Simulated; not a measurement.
MgO (charge −0.25): single-point calculation

System: MgO (16 atoms in the cell, total charge −0.25).
Method: DFT PBE, scalar-relativistic, plane waves, PAW, no spin polarisation.

The structure derives from a Materials Project entry. Figures and captions count atoms from 1; the log counts them from 0 in places.

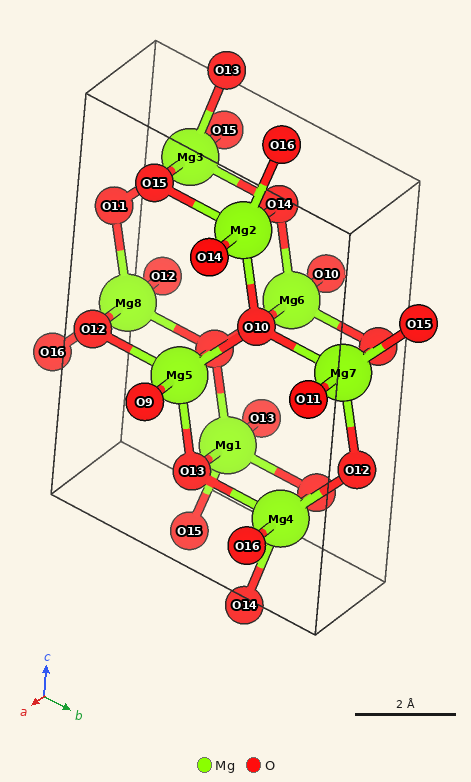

The input geometry (ball-and-stick view of the cell of the calculation, seen slightly off an axis; bonded neighbours outside the cell are drawn too; atoms are numbered from 1 in the order of the input).

### Input file
```yaml
crystal:
  lattice:
    - [0.0, 0.0, 4.15478268]
    - [-6.12911966, 0.0, 0.0]
    - [3.06455983, -7.19588289, -2.07739134]
  atoms:
    - { symbol: Mg, position: [0.07077674, 0.40449992, 0.14155348] }
    - { symbol: Mg, position: [0.92922326, 0.59550008, 0.85844652] }
    - { symbol: Mg, position: [0.42922326, 0.26294644, 0.85844652] }
    - { symbol: Mg, position: [0.57077674, 0.73705356, 0.14155348] }
    - { symbol: Mg, position: [0.69007739, 0.35378801, 0.38015478] }
    - { symbol: Mg, position: [0.30992261, 0.64621199, 0.61984523] }
    - { symbol: Mg, position: [0.80992262, 0.97363324, 0.61984523] }
    - { symbol: Mg, position: [0.19007738, 0.02636676, 0.38015476] }
    - { symbol: O, position: [0.19016132, 0.35466462, 0.38032264] }
    - { symbol: O, position: [0.80983868, 0.64533538, 0.61967736] }
    - { symbol: O, position: [0.30983868, 0.97434198, 0.61967736] }
    - { symbol: O, position: [0.69016132, 0.02565802, 0.38032264] }
    - { symbol: O, position: [0.57076556, 0.40068755, 0.14153112] }
    - { symbol: O, position: [0.42923444, 0.59931245, 0.85846888] }
    - { symbol: O, position: [0.92923444, 0.25915643, 0.85846888] }
    - { symbol: O, position: [0.07076556, 0.74084357, 0.14153112] }
total_charge: -0.25
basis:
  ecutwfc: 500
  fft_grid_basis: typed
kpoints:
  mp_grid: { grid: [6, 6, 6] }
hamiltonian:
  xc: pbe
scf:
  occupations: { method: gaussian, width: 0.05 }
output:
  forces: true
  stress: true
  eigenvalues: true
  bader: true
  write_density: true
  volumetric_format: npy
```

Run as:
```bash
dft run input.yaml --threads 4 --pin off --max-ram 8192MiB --backend cpu --events-out ev --progress --plain --runs-dir out
```

### Output
```
Engine: dft, x86_64-unknown-linux-gnu
Pseudopotentials: kind: paw
Pseudopotential: Mg, paw, valence charge 10, recommended cutoff 420 eV (normal), Mg.paw
Pseudopotential: O, paw, valence charge 6, recommended cutoff 420 eV (normal), O.paw
Functional definition: PBE
  parameter kappa = 0.804
  parameter beta = 0.06672455060314922
  exchange = pbe_x(kappa = kappa, mu = beta*pi^2/3)
  correlation = pbe_c(beta = beta)
Crystal: 16 atoms, lattice volume = 183.244 Å³
Basis set: ecut = 500 eV, 4671 PW (Γ), exchange–correlation on 64×90×120 points (8 copies of the dense FFT grid, shifted against one another)
Bands: 81, of which v1, the nominal top of the filled ones, is band 64 counted from 1 (63 counted from 0)
Symmetry: 8 space group operations
Space group: Ibam (ITA 72), of the structure as read, at distance tolerance 5.7e-5 Å
k-points: 46 of 216
Non-local potential: Mg, projectors of the file, l = 0: 3, l = 1: 2, l = 2: 1
Non-local potential: O, projectors of the file, l = 0: 2, l = 1: 2, l = 2: 1
PAW form: soft (Blöchl's): semilocal exchange-correlation on the pseudo side does not see the compensation charge
PAW one-centre angular grid: Mg, 110 points (default); XC on 64 Gauss nodes
PAW one-centre angular grid: O, 110 points (default); XC on 64 Gauss nodes
Initial density: superposition of atomic densities (neutral atoms scaled as one to the charged cell's electrons: chi_scale 0, normalization atom), corrected by the library's trained network
Initial wavefunctions: pseudopotential atomic-orbital guess
Functional: x = pbe(κ = 0.804, μ = 0.2195149727645171), c = pbe(β = 0.06672455060314922)
SCF iter   1: F=—  HF=-19949.546606 eV  |F-HF|=—  |Δ(HF+E_count)|=         —  Δρ=6.17e-3  dr2=7.68e-2  ethr=1.77e-3  ⟨swp⟩=6.2  Hψ=15979  notcnv=0  defer=160
preconditioner: auto → LDOS  [metal: Δε(μ)=0.034 eV  Ē_g=14.883 eV  σ=0.050 eV  W_gap=0.36  n_scr=50 (ndim 8)  ℏωp=22.0 eV  f_vac=0.109  D(μ)=1.14/eV (n_scr^D=2)  β→1.0]
SCF iter   2: F=—  HF=-19949.529061 eV  |F-HF|=—  |Δ(HF+E_count)|=   1.75e-2  Δρ=3.35e-3  dr2=1.62e-2  ethr=5.99e-5  ⟨swp⟩=2.0  Hψ=7236  notcnv=0  defer=446
SCF iter   3: F=—  HF=-19949.525315 eV  |F-HF|=—  |Δ(HF+E_count)|=   3.75e-3  Δρ=1.34e-3  dr2=3.67e-3  ethr=1.26e-5  ⟨swp⟩=2.0  Hψ=6191  notcnv=0  defer=446
SCF iter   4: F=—  HF=-19949.524924 eV  |F-HF|=—  |Δ(HF+E_count)|=   3.92e-4  Δρ=3.52e-4  dr2=4.40e-4  ethr=2.86e-6  ⟨swp⟩=2.0  Hψ=4700  notcnv=0  defer=446
SCF iter   5: F=—  HF=-19949.524934 eV  |F-HF|=—  |Δ(HF+E_count)|=   1.01e-5  Δρ=1.41e-4  dr2=6.60e-5  ethr=3.43e-7  ⟨swp⟩=2.0  Hψ=5861  notcnv=0  defer=446
SCF iter   6: F=—  HF=-19949.525115 eV  |F-HF|=—  |Δ(HF+E_count)|=   1.81e-4  Δρ=4.95e-5  dr2=6.54e-6  ethr=5.15e-8  ⟨swp⟩=2.0  Hψ=4628  notcnv=0  defer=446
SCF iter   7: F=—  HF=-19949.525117 eV  |F-HF|=—  |Δ(HF+E_count)|=   2.27e-6  Δρ=1.28e-5  dr2=3.30e-7  ethr=5.10e-9  ⟨swp⟩=2.0  Hψ=4488  notcnv=0  defer=446
SCF iter   8: F=-19949.525118 eV  HF=-19949.525118 eV  |F-HF|=4.04e-8  |Δ(HF+E_count)|=   7.83e-7  Δρ=7.70e-6  dr2=8.58e-8  ethr=7.80e-11  ⟨swp⟩=13.4  Hψ=19356  notcnv=0
SCF 1 converged in 8 iterations: F = -19949.525118 eV  dr2 = 8.58e-8
  greatest PAW one-centre occupation: 1.000 electrons in one spin orbital (limit 2), on the Mg atom at site 7 (counted from 0), in its partial waves of l = 0
```

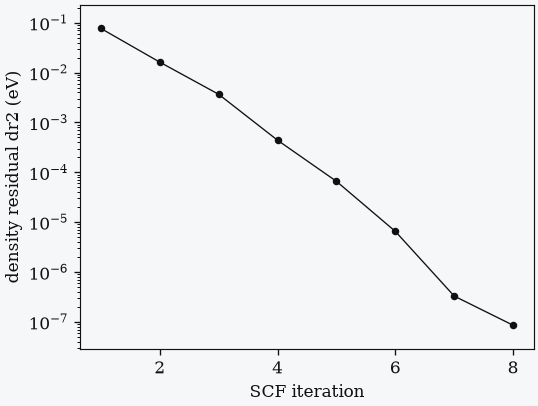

Convergence of the self-consistent field: density residual dr2 against the SCF iteration. The residual falls at every step.

```
SCF converged after 8 iterations
Free energy (F): -19949.525118 eV
Harris-Foulkes:  -19949.525118 eV  (|F-HF|=4.04e-8)
Internal energy: -19949.523689 eV  (E = F + TS)
E sigma→0 (E₀):  -19949.524403 eV
Entropy (-TS):   -0.001430 eV (-0.089 meV/atom)
Fermi energy:    9.700223 eV
--- Per-component energies (eV) ---
  E_band       = -2642.970197
  E_kinetic    = 2043.646248
  E_local      = -15565.724212  (includes V_loc(G=0)·N_el)
  E_nonlocal   = 1145.220838
  E_hartree    = 5655.281139
  E_xc         = -841.340802
  E_vxc        = -1077.820207  (∫ρ·V_xc dr)
  E_paw        = -3600.132434  (= ΣΔE_a)
  E_vpaw       = -498.867967  (= ΣTr[D̂ρ^β])
  E_aug_tail   = 0.008188  (compensation charges beyond the density's cutoff)
  E_ewald      = -8786.482653
  E_smearing   = -0.001430  (= −TS)
  E_closure    = -0.000000  (closes the sum)
  E_deformation_potential = -3.742071  (in the stress; not in F)
  Σ components = -19949.525118   (vs F -19949.525118, Δ=0.00e0)
--- Forces (eV/Å), atoms counted from 1 ---
  atom   1  Mg     0.12698066     0.03458853    -0.00000000
  atom   2  Mg    -0.12698066    -0.03458853     0.00000000
  atom   3  Mg     0.12698066    -0.03458853    -0.00000000
  atom   4  Mg    -0.12698066     0.03458853     0.00000000
  atom   5  Mg    -0.01653930     0.08626861     0.00000000
  atom   6  Mg     0.01653930    -0.08626861    -0.00000000
  atom   7  Mg    -0.01653930    -0.08626861     0.00000000
  atom   8  Mg     0.01653930     0.08626861    -0.00000000
  atom   9  O     -0.00058702    -0.04133054     0.00000000
  atom  10  O      0.00058702     0.04133054    -0.00000000
  atom  11  O     -0.00058702     0.04133054     0.00000000
  atom  12  O      0.00058702    -0.04133054    -0.00000000
  atom  13  O      0.01025554    -0.06234504    -0.00000000
  atom  14  O     -0.01025554     0.06234504     0.00000000
  atom  15  O      0.01025554     0.06234504    -0.00000000
  atom  16  O     -0.01025554    -0.06234504     0.00000000
  max |Σ_I F_I| component: 5.55e-17 eV/Å
--- Stress (GPa, compression-positive) ---
        3.731245       0.000000      -0.000000
        0.000000       4.034713      -0.000000
       -0.000000      -0.000000       4.686696
  P = ⅓ Tr σ = 4.1509 GPa (41.509 kbar)
--- Band table (eV; the first three rows and the last of 46) ---
  k-point 0: bands = ["-66.6494", "-66.6432", "-66.6432", "-66.6415", "-66.4966", "-66.4921", "-66.4918", "-66.4880", "-33.4650", "-33.4576", "-33.4484", "-33.4375", "-33.4135", "-33.4115", "-33.3873", "-33.3871", "-33.3840", "-33.3755", "-33.3666", "-33.3659", "-33.2765", "-33.2751", "-33.2725", "-33.2688", "-33.2640", "-33.2524", "-33.2515", "-33.2477", "-33.2473", "-33.2459", "-33.2386", "-33.2214", "-11.1944", "-10.5017", "-10.4789", "-10.3860", "-10.2236", "-9.9348", "-9.8392", "-9.8002", "2.2189", "2.2297", "2.4371", "2.5063", "2.5064", "3.3253", "3.3992", "3.4276", "3.4474", "3.5455", "3.6537", "3.9351", "4.0582", "4.0703", "4.2575", "4.3650", "4.4125", "4.5579", "4.8158", "4.9404", "5.1848", "5.1881", "5.2105", "5.7031", "8.8517", "12.0481", "12.6372", "13.1569", "14.8984", "14.9480", "15.4235", "15.4497", "15.6003", "15.7311", "15.8869", "16.2805", "16.2867", "16.7275", "17.5327", "17.8102", "17.9524"]
  k-point 1: bands = ["-66.6494", "-66.6432", "-66.6432", "-66.6415", "-66.4966", "-66.4921", "-66.4918", "-66.4880", "-33.4650", "-33.4576", "-33.4484", "-33.4375", "-33.4136", "-33.4117", "-33.3872", "-33.3870", "-33.3842", "-33.3753", "-33.3664", "-33.3660", "-33.2765", "-33.2752", "-33.2726", "-33.2688", "-33.2639", "-33.2524", "-33.2517", "-33.2477", "-33.2472", "-33.2458", "-33.2386", "-33.2215", "-11.1687", "-10.6535", "-10.4136", "-10.3443", "-10.1810", "-9.9433", "-9.8623", "-9.7918", "2.1820", "2.2394", "2.2880", "2.5487", "2.7151", "3.2943", "3.3469", "3.4315", "3.4593", "3.6568", "3.7152", "3.8843", "3.9148", "4.0597", "4.1894", "4.2681", "4.4579", "4.7928", "4.8490", "4.9413", "5.0543", "5.1317", "5.2522", "5.6592", "9.0548", "11.7183", "12.6863", "13.2969", "14.7015", "14.9377", "15.3290", "15.3864", "15.4908", "15.6694", "16.1970", "16.2943", "16.7839", "16.9738", "17.4649", "17.6892", "17.9455"]
  k-point 2: bands = ["-66.6494", "-66.6432", "-66.6432", "-66.6415", "-66.4966", "-66.4921", "-66.4918", "-66.4880", "-33.4650", "-33.4576", "-33.4485", "-33.4375", "-33.4137", "-33.4120", "-33.3870", "-33.3869", "-33.3846", "-33.3749", "-33.3661", "-33.3658", "-33.2765", "-33.2753", "-33.2727", "-33.2687", "-33.2636", "-33.2523", "-33.2521", "-33.2477", "-33.2471", "-33.2457", "-33.2386", "-33.2215", "-11.0954", "-10.8150", "-10.4512", "-10.2342", "-10.1027", "-9.9650", "-9.9105", "-9.7837", "2.1234", "2.1772", "2.2626", "2.6169", "2.9999", "3.1948", "3.3951", "3.4112", "3.5235", "3.6318", "3.7076", "3.8088", "3.9415", "3.9473", "4.0632", "4.2820", "4.5611", "4.7505", "4.8734", "4.9479", "5.0768", "5.1259", "5.2632", "5.5318", "9.5604", "11.0864", "12.7266", "13.5148", "14.4103", "14.8721", "15.1351", "15.1911", "15.3194", "16.1350", "16.6202", "16.6767", "17.1628", "17.1957", "17.4059", "17.6132", "17.8934"]
  k-point 45: bands = ["-66.6454", "-66.6454", "-66.6432", "-66.6432", "-66.4921", "-66.4921", "-66.4921", "-66.4921", "-33.4597", "-33.4597", "-33.4532", "-33.4532", "-33.4163", "-33.4163", "-33.3863", "-33.3863", "-33.3748", "-33.3748", "-33.3699", "-33.3699", "-33.2802", "-33.2802", "-33.2799", "-33.2799", "-33.2556", "-33.2556", "-33.2556", "-33.2556", "-33.2294", "-33.2294", "-33.2291", "-33.2291", "-10.3472", "-10.3472", "-10.3160", "-10.3160", "-10.2452", "-10.2452", "-10.0188", "-10.0188", "1.8015", "1.8015", "1.9879", "1.9879", "2.3969", "2.3969", "2.5947", "2.5947", "3.9102", "3.9102", "4.1526", "4.1526", "4.3016", "4.3016", "4.3631", "4.3631", "4.7428", "4.7428", "4.8883", "4.8883", "5.0649", "5.0649", "5.2379", "5.2379", "11.6929", "11.6929", "12.8391", "12.8391", "12.9339", "12.9339", "14.1061", "14.1061", "15.8528", "15.8528", "17.5184", "17.5184", "17.8903", "17.8903", "18.0205", "18.0205", "18.1817"]
--- Bader charges: 16 sites ---
  site symbol  charge [e]  shift [e]
     0     Mg      1.7019     0.0050
     1     Mg      1.7019     0.0050
     2     Mg      1.7019     0.0050
     3     Mg      1.7019     0.0050
     4     Mg      1.7063     0.0055
     5     Mg      1.7063     0.0055
     6     Mg      1.7063     0.0055
     7     Mg      1.7063     0.0055
     8      O     -1.7335     0.0053
     9      O     -1.7335     0.0053
    10      O     -1.7335     0.0053
    11      O     -1.7335     0.0053
    12      O     -1.7372     0.0051
    13      O     -1.7372     0.0051
    14      O     -1.7372     0.0051
    15      O     -1.7372     0.0051
  estimated error of the sums over rays = 3.5e-4 e
```

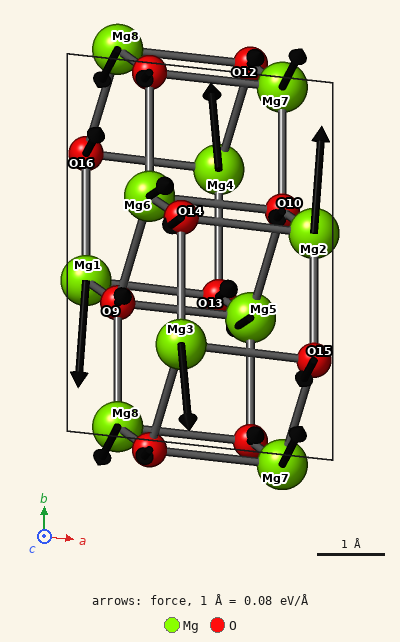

Forces on the atoms as black arrows (ball-and-stick view of the cell of the calculation, along the c axis; atoms are numbered from 1 in the order of the input). The largest act on Mg1, Mg2, Mg3, Mg4 (0.13 eV/Å); Mg5, Mg6, Mg7, Mg8 (0.09 eV/Å); O13, O14, O15, O16 (0.06 eV/Å); O9, O10, O11, O12 (0.04 eV/Å). The geometry is not a stationary point of this energy.

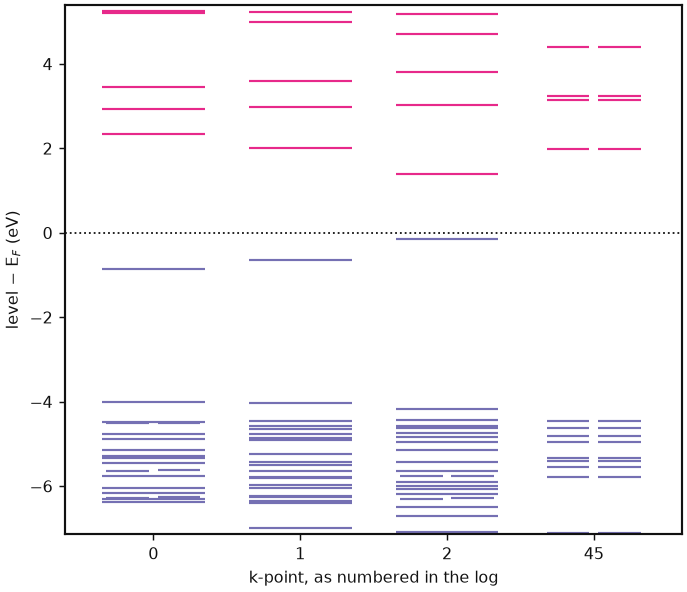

Kohn–Sham levels near the Fermi level (dotted) at the few k-points that the log prints; levels within 0.02 eV of each other stand side by side. The system is metallic on the full mesh.

### Key numbers

| quantity | value |
| --- | --- |
| outcome | converged |
| space group (tolerance 0.01 Å) | Ibam (72) |
| electrons treated | 128.250 |
| free energy | −19949.5251 eV |
| Fermi energy | 9.700 eV |
| gap on the k-point mesh | none (metallic) |
| pressure | 4.15 GPa |
| largest force (length of the vector) | 0.132 eV/Å |
| hardware | 4 threads of Intel Xeon (Granite Rapids), 32 GiB of memory available, shared host |
| wall time | 31 s (CPU time 2 min) |
| peak memory | 1.1 GiB |
